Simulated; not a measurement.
# Cu: tests of the settings, part 2 of 2

The task, for Cu: test the mixing step, then see how the length of the Broyden history moves the results.

DFT r2SCAN, scalar-relativistic, plane waves, PAW. Earlier steps stand in the parts before.

## Step 9: Length of the Broyden history set to 1

The input, input.yaml:

```yaml
crystal:
  lattice:
    - [-1.44279332, 1.44279332, 1.37608145]
    - [1.44279332, -1.44279332, 1.37608145]
    - [1.44279332, 1.44279332, -1.37608145]
  atoms:
    - { symbol: Cu, position: [0.0, 0.0, 0.0] }
basis:
  ecutwfc: 500
kpoints:
  mp_grid: { grid: [20, 20, 20] }
hamiltonian:
  xc: r2scan
scf:
  occupations: { method: gaussian, width: 0.1 }
  mixing: { ndim: 1, algorithm: broyden }
  max_iter: 120
  lower_state_search: "off"
  initial_density: { chi_scale: 0, normalization: atom }
output:
  forces: true
  stress: true
  eigenvalues: true
```

On the command line:

```console
$ dft run input.yaml --threads 1 --pin off --max-ram 2560MiB --backend cpu --events-out ev --progress --plain --runs-dir out
```

What it wrote, shortened:

```text
Warning: RAYON_NUM_THREADS=1 ignored (pool sized by the plan → 1); use --threads N
[...]
Pseudopotentials: kind: paw
Pseudopotential: Cu, paw, valence charge 19, recommended cutoff 500 eV (meta_gga), Cu.paw
Functional definition: r2SCAN
[...]
Crystal: 1 atoms, lattice volume = 11.458 Å³
Basis set: ecut = 500 eV, 313 PW (Γ), exchange–correlation on 72×72×72 points (64 copies of the dense FFT grid, shifted against one another)
Bands: 14, of which v1, the nominal top of the filled ones, is band 10 counted from 1 (9 counted from 0)
Symmetry: 16 space group operations
Space group: I4/mmm (ITA 139), of the structure as read, at distance tolerance 2.3e-5 Å
k-points: 641 of 8000
[...]
SCF iter   1: F=-6629.430877 eV  HF=-6631.717011 eV  |F-HF|=2.29e0  |Δ(HF+E_count)|=         —  Δρ=2.04e-1  dr2=2.96e0  dr2_τ=5.20e-3  ethr=3.10e-3  ⟨swp⟩=5.1  Hψ=46251  notcnv=0
[...]
SCF iter  13: F=-6631.200991 eV  HF=-6631.200991 eV  |F-HF|=6.76e-8  |Δ(HF+E_count)|=   3.89e-8  Δρ=4.54e-5  dr2=9.99e-8  dr2_τ=1.18e-9  ethr=5.26e-10  ⟨swp⟩=6.6  Hψ=42248  notcnv=0
[...]
SCF converged after 13 iterations
Stability not checked: this state was not tested for a lower state beside it, because the mixer in use, unlike msr1, does not test its closes by its own steps (another_mixer; see scf.mixing.algorithm and scf.lower_state_search)
Free energy (F): -6631.200991 eV
[...]
E sigma→0 (E₀):  -6631.199869 eV
Entropy (-TS):   -0.002243 eV (-2.243 meV/atom)
Fermi energy:    17.222175 eV
[...]
--- Forces (eV/Å), atoms counted from 1 ---
  atom   1  Cu     0.00000000     0.00000000     0.00000000
[...]
--- Stress (GPa, compression-positive) ---
        0.402690      -0.000000       0.000000
       -0.000000       0.402690      -0.000000
        0.000000      -0.000000       0.069381
  P = ⅓ Tr σ = 0.2916 GPa (2.916 kbar)
--- Band table (eV; the first three rows and the last of 641) ---
  k-point 0: bands = ["-99.3031", "-55.0577", "-55.0530", "-55.0530", "7.2500", "13.8040", "13.9996", "13.9996", "14.8757", "15.0812", "43.0609", "43.0609", "44.3987", "47.0926"]
[...]
```

Wall time 29 s (1 thread of Arm Neoverse N1, shared host); peak memory 0.39 GiB.

Result: -6631.1999 eV/atom at zero smearing, pressure 0.29 GPa and no gap on the mesh.

## Step 10: Length of the Broyden history: 3

Changes to input.yaml since step 9:

```diff
@@ -15,3 +15,3 @@
   occupations: { method: gaussian, width: 0.1 }
-  mixing: { ndim: 1, algorithm: broyden }
+  mixing: { ndim: 3, algorithm: broyden }
   max_iter: 120
```

On the command line:

```console
$ dft run input.yaml --threads 1 --pin off --max-ram 2560MiB --backend cpu --events-out ev --progress --plain --runs-dir out
```

What it wrote, shortened:

```text
Warning: RAYON_NUM_THREADS=1 ignored (pool sized by the plan → 1); use --threads N
[...]
[... 3 set-up lines as earlier in the session ...]
[...]
Crystal: 1 atoms, lattice volume = 11.458 Å³
Basis set: ecut = 500 eV, 313 PW (Γ), exchange–correlation on 72×72×72 points (64 copies of the dense FFT grid, shifted against one another)
Bands: 14, of which v1, the nominal top of the filled ones, is band 10 counted from 1 (9 counted from 0)
[... 2 set-up lines as earlier in the session ...]
k-points: 641 of 8000
[...]
SCF iter   1: F=-6629.430877 eV  HF=-6631.717011 eV  |F-HF|=2.29e0  |Δ(HF+E_count)|=         —  Δρ=2.04e-1  dr2=2.96e0  dr2_τ=5.20e-3  ethr=3.10e-3  ⟨swp⟩=5.1  Hψ=46251  notcnv=0
[...]
SCF iter   9: F=-6631.200991 eV  HF=-6631.200991 eV  |F-HF|=2.09e-8  |Δ(HF+E_count)|=   3.05e-8  Δρ=2.24e-5  dr2=3.07e-8  dr2_τ=1.49e-10  ethr=5.26e-10  ⟨swp⟩=3.0  Hψ=33353  notcnv=0
[...]
SCF converged after 9 iterations
Stability not checked: this state was not tested for a lower state beside it, because the mixer in use, unlike msr1, does not test its closes by its own steps (another_mixer; see scf.mixing.algorithm and scf.lower_state_search)
Free energy (F): -6631.200991 eV
[...]
E sigma→0 (E₀):  -6631.199869 eV
Entropy (-TS):   -0.002243 eV (-2.243 meV/atom)
Fermi energy:    17.222147 eV
[...]
--- Forces (eV/Å), atoms counted from 1 ---
  atom   1  Cu     0.00000000     0.00000000     0.00000000
[...]
--- Stress (GPa, compression-positive) ---
        0.402829      -0.000000      -0.000000
       -0.000000       0.402829       0.000000
        0.000000       0.000000       0.069369
  P = ⅓ Tr σ = 0.2917 GPa (2.917 kbar)
--- Band table (eV; the first three rows and the last of 641) ---
  k-point 0: bands = ["-99.3033", "-55.0578", "-55.0531", "-55.0531", "7.2501", "13.8039", "13.9995", "13.9995", "14.8756", "15.0811", "43.0610", "43.0610", "44.3988", "47.0925"]
[...]
```

It took 26 s on 1 thread of Arm Neoverse N1, shared host; peak memory 0.39 GiB.

This run gives -6631.1999 eV/atom at zero smearing, pressure 0.29 GPa and no gap on the mesh.

## Step 11: Length of the Broyden history set to 8

Changes to input.yaml since step 10:

```diff
@@ -15,3 +15,3 @@
   occupations: { method: gaussian, width: 0.1 }
-  mixing: { ndim: 3, algorithm: broyden }
+  mixing: { ndim: 8, algorithm: broyden }
   max_iter: 120
```

On the command line:

```console
$ dft run input.yaml --threads 1 --pin off --max-ram 2560MiB --backend cpu --events-out ev --progress --plain --runs-dir out
```

What it wrote, shortened:

```text
Warning: RAYON_NUM_THREADS=1 ignored (pool sized by the plan → 1); use --threads N
[...]
[... 3 set-up lines as earlier in the session ...]
[...]
Crystal: 1 atoms, lattice volume = 11.458 Å³
Basis set: ecut = 500 eV, 313 PW (Γ), exchange–correlation on 72×72×72 points (64 copies of the dense FFT grid, shifted against one another)
Bands: 14, of which v1, the nominal top of the filled ones, is band 10 counted from 1 (9 counted from 0)
[... 2 set-up lines as earlier in the session ...]
k-points: 641 of 8000
[...]
SCF iter   1: F=-6629.430877 eV  HF=-6631.717011 eV  |F-HF|=2.29e0  |Δ(HF+E_count)|=         —  Δρ=2.04e-1  dr2=2.96e0  dr2_τ=5.20e-3  ethr=3.10e-3  ⟨swp⟩=5.1  Hψ=46251  notcnv=0
[...]
SCF iter   9: F=-6631.200991 eV  HF=-6631.200991 eV  |F-HF|=1.39e-8  |Δ(HF+E_count)|=   9.67e-9  Δρ=1.72e-5  dr2=1.75e-8  dr2_τ=1.51e-10  ethr=5.26e-10  ⟨swp⟩=3.0  Hψ=21379  notcnv=0
[...]
SCF converged after 9 iterations
Stability not checked: this state was not tested for a lower state beside it, because the mixer in use, unlike msr1, does not test its closes by its own steps (another_mixer; see scf.mixing.algorithm and scf.lower_state_search)
Free energy (F): -6631.200991 eV
[...]
E sigma→0 (E₀):  -6631.199869 eV
Entropy (-TS):   -0.002243 eV (-2.243 meV/atom)
Fermi energy:    17.222125 eV
[...]
--- Forces (eV/Å), atoms counted from 1 ---
  atom   1  Cu     0.00000000     0.00000000     0.00000000
[...]
--- Stress (GPa, compression-positive) ---
        0.402952       0.000000       0.000000
        0.000000       0.402952      -0.000000
        0.000000       0.000000       0.069493
  P = ⅓ Tr σ = 0.2918 GPa (2.918 kbar)
--- Band table (eV; the first three rows and the last of 641) ---
  k-point 0: bands = ["-99.3034", "-55.0579", "-55.0532", "-55.0532", "7.2500", "13.8039", "13.9995", "13.9995", "14.8756", "15.0811", "43.0610", "43.0610", "44.3988", "47.0925"]
[...]
```

It took 25 s on 1 thread of Arm Neoverse N1, shared host; peak memory 0.39 GiB.

Read-out: -6631.1999 eV/atom at zero smearing, pressure 0.29 GPa and no gap on the mesh.

## Step 12: Length of the Broyden history: 16

Changes to input.yaml since step 11:

```diff
@@ -15,3 +15,3 @@
   occupations: { method: gaussian, width: 0.1 }
-  mixing: { ndim: 8, algorithm: broyden }
+  mixing: { ndim: 16, algorithm: broyden }
   max_iter: 120
```

On the command line:

```console
$ dft run input.yaml --threads 1 --pin off --max-ram 2560MiB --backend cpu --events-out ev --progress --plain --runs-dir out
```

What it wrote, shortened:

```text
Warning: RAYON_NUM_THREADS=1 ignored (pool sized by the plan → 1); use --threads N
[...]
[... 3 set-up lines as earlier in the session ...]
[...]
Crystal: 1 atoms, lattice volume = 11.458 Å³
Basis set: ecut = 500 eV, 313 PW (Γ), exchange–correlation on 72×72×72 points (64 copies of the dense FFT grid, shifted against one another)
Bands: 14, of which v1, the nominal top of the filled ones, is band 10 counted from 1 (9 counted from 0)
[... 2 set-up lines as earlier in the session ...]
k-points: 641 of 8000
[...]
SCF iter   1: F=-6629.430877 eV  HF=-6631.717011 eV  |F-HF|=2.29e0  |Δ(HF+E_count)|=         —  Δρ=2.04e-1  dr2=2.96e0  dr2_τ=5.20e-3  ethr=3.10e-3  ⟨swp⟩=5.1  Hψ=46251  notcnv=0
[...]
SCF iter   9: F=-6631.200991 eV  HF=-6631.200991 eV  |F-HF|=1.39e-8  |Δ(HF+E_count)|=   9.67e-9  Δρ=1.72e-5  dr2=1.75e-8  dr2_τ=1.51e-10  ethr=5.26e-10  ⟨swp⟩=3.0  Hψ=21379  notcnv=0
[...]
SCF converged after 9 iterations
Stability not checked: this state was not tested for a lower state beside it, because the mixer in use, unlike msr1, does not test its closes by its own steps (another_mixer; see scf.mixing.algorithm and scf.lower_state_search)
Free energy (F): -6631.200991 eV
[...]
E sigma→0 (E₀):  -6631.199869 eV
Entropy (-TS):   -0.002243 eV (-2.243 meV/atom)
Fermi energy:    17.222125 eV
[...]
--- Forces (eV/Å), atoms counted from 1 ---
  atom   1  Cu     0.00000000     0.00000000     0.00000000
[...]
--- Stress (GPa, compression-positive) ---
        0.402952       0.000000       0.000000
        0.000000       0.402952      -0.000000
        0.000000       0.000000       0.069493
  P = ⅓ Tr σ = 0.2918 GPa (2.918 kbar)
--- Band table (eV; the first three rows and the last of 641) ---
  k-point 0: bands = ["-99.3034", "-55.0579", "-55.0532", "-55.0532", "7.2500", "13.8039", "13.9995", "13.9995", "14.8756", "15.0811", "43.0610", "43.0610", "44.3988", "47.0925"]
[...]
```

It took 25 s on 1 thread of Arm Neoverse N1, shared host; peak memory 0.39 GiB.

Result: -6631.1999 eV/atom at zero smearing, pressure 0.29 GPa and no gap on the mesh.

## Step 13: Summary: the length of the Broyden history

All start from plain superposed atomic densities. The mixer is switched to Broyden's for this series.

```tsv
length of the Broyden history	converged	SCF cycles	energy above the lowest (meV/atom)	CPU time
1	yes	13	0.00	29 s
3	yes	9	0.00	26 s
8	yes	9	0.00	25 s
16	yes	9	0.00	25 s
```

The times were taken beside other jobs on the same host; read them as orders of magnitude.

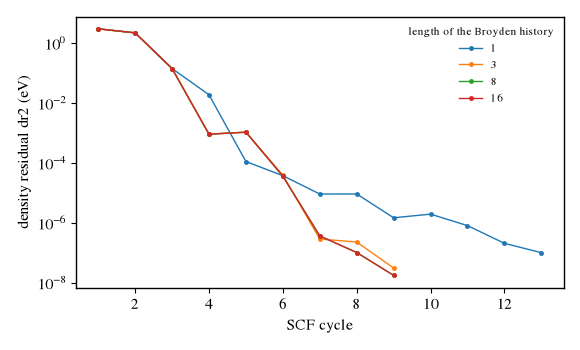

Density residual by cycle (the first 60 at most).

## Step 14: Summary of results

The summary covers parts 1 to 2.

| quantity | value |
| --- | --- |
| fewest cycles, mixing step | 7 with 0.4 and 1 |
| fewest cycles, length of the Broyden history | 9 with 3, 8 and 16 |

**Reading.** Cycles by mixing step: 7 for 0.4 and 1, up to 8 for 0.2, 0.6 and 0.8. A difference of one cycle can be an accident of the threshold. All converged runs end on the same energy: here the setting changes the path, not the answer. The default mixer learns its step from the history of residuals, so the typed step mostly sets the first cycles. Cycles by length of the Broyden history: 9 for 3, 8 and 16, up to 13 for 1.
